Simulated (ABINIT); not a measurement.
Related calculations, starting from SiC (F-43m).

It takes space group F-43m (No. 216, cubic). Conventional cell: a = 4.358 Å, b = 4.358 Å, c = 4.358 Å, α = 90.00°, β = 90.00°, γ = 90.00°. Nearest to Si lie 4 C at 1.89 Å. Nearest to C lie 4 Si at 1.89 Å. Farther neighbours are not listed.

```xyz
2
Lattice="0.0000 2.1790 2.1790 2.1790 0.0000 2.1790 2.1790 2.1790 0.0000" Properties=species:S:1:pos:R:3 pbc="T T T"
Si    0.0000    0.0000    0.0000
C     1.0895    1.0895    1.0895
```

The cell and positions come from the Crystallography Open Database and are kept as given unless a step says otherwise.

One G0W0 run on LDA (8×8×8 mesh, 117 bands, screening to 244.9 eV, Godby-Needs plasmon pole) corrected all points of the mesh. The rows give the highest filled level at some of them and its correction, each set counted from its own valence top. Program: ABINIT 10.8.3.

```
               k point  LDA level (eV)  correction (eV)
(-0.250, 0.500, 0.250)          -4.714           -0.256
 (0.500, 0.500, 0.000)          -3.199           -0.248
(-0.375, 0.250, 0.125)          -2.273           -0.169
 (0.375, 0.250, 0.125)           -1.28           -0.115
 (0.250, 0.125, 0.000)         -0.9901           -0.089
(-0.250, 0.125, 0.000)         -0.5861           -0.066
```

Question: Fit the values against the LDA level by a straight line and predict the withheld point, (0.375, 0.375, 0.000) (LDA level = -2.869). How good is the prediction?

Least squares: the means are x = -2.174 and y = -0.157 eV; Σ(x − x̄)(y − ȳ) = 0.6097 and Σ(x − x̄)² = 12.23, so the slope is 0.04984.

correction: -0.049 +0.0498 x eV, with an r.m.s. residual of 0.021 eV. It predicts -0.192 eV; the run gave -0.228 eV, a miss of −0.036 eV, 19 % of the range of the series. The form is too simple for this series.

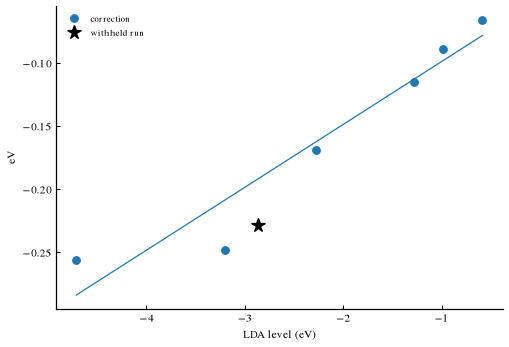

The fit and the withheld run.

A rigid shift has slope zero. Here the highest filled band is stretched by 5.0 %, and over these points the correction spans 0.19 eV.

Limits: not at the basis limit.

Wall times in the study that this comes from, which may hold more runs than are used here (ABINIT, LDA, SiC, 2 atoms, k-mesh 8×8×8, cutoff 37 Ha), all on 4 MPI ranks of Arm Neoverse V1, shared host:

| run | bands | screening cutoff | frequencies | wall time |
| --- | --- | --- | --- | --- |
| SCF | – | – | – | 4 s |
| states at fixed density | 125 | – | – | 23 s |
| screening | 117 | 9 Ha | plasmon pole | 3.7 min |
| G0W0 self-energy | 117 | 9 Ha | plasmon pole | 37 min |

Each time is that of one step. Some steps read the files of earlier runs, which need not all be listed here.

[Paths, hosts, dates, memory and timing lines, banners, echoed tables and standing remarks are left out of the program output.]

[Logs are printed without paths, hosts, clocks, repeated set-up lines and the standing remarks that a program may print on its own settings, such as how far it seeks lower states.]

[Runs of the session that timed out or met a known fault of the program may be left out.]

[Hosts, paths, dates, database ids (printed as entryN), source tags and the programs' standing remarks are cut or masked in the printed files.]

[G0W0 gaps are taken among the corrected bands and points alone; a level outside them can change the order at an edge.]

[Where the unnamed code stands beside ABINIT at settings called matched, ABINIT's density can come from a denser mesh and the files from another edition; pairs whose starting gaps differed by over 0.03 eV were left out, so agreement reads better than it is.]
